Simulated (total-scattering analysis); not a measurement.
# Which pairs make the peaks of G(r)? The case of liquid NaF

600 atoms of liquid NaF at 1200 K were simulated by classical molecular dynamics, Lennard-Jones and Coulomb ion parameters for SPC/E (Joung and Cheatham, J. Phys. Chem. B 112, 9020 (2008)), full charges. The density is 1.76 g/cm³. All curves are averages over 8.4 ps. How it was made: 600 atoms placed at random at 1.94 g/cm³, melted at 1800 K for 8 ps, cooled at 100 K/ps. Whether it lies above its melting point isn't tested.

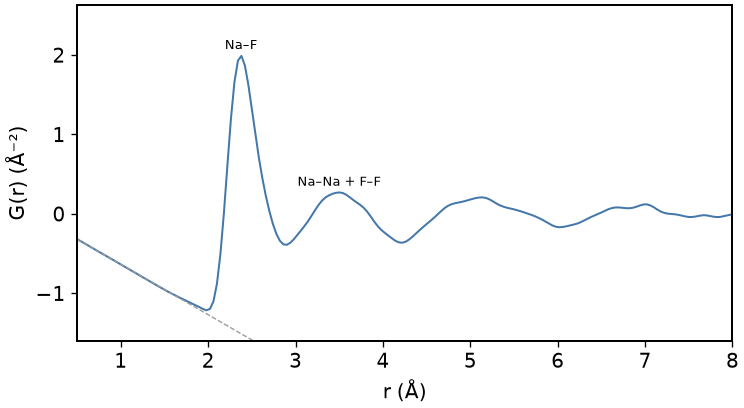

Here the peak at 2.37 Å comes mainly from Na–F pairs and that at 3.50 Å from Na–Na and F–F pairs together. Each Na has 5.5 F neighbours up to 3.60 Å, the first minimum of that pair's own function. At small r no two atoms meet, and G(r) follows −4πρ₀r (dashed) with ρ₀ = 0.0505 atoms per Å³. Measured curves are checked by that slope. The curve includes the broadening of a measurement up to Q = 30 Å⁻¹ with a Lorch window. It is the one for X-rays.

The run (LAMMPS, dynamics of 15110 steps in all, NaF, 600 atoms) took 30 s on 1 thread of Arm Neoverse V1, shared host.
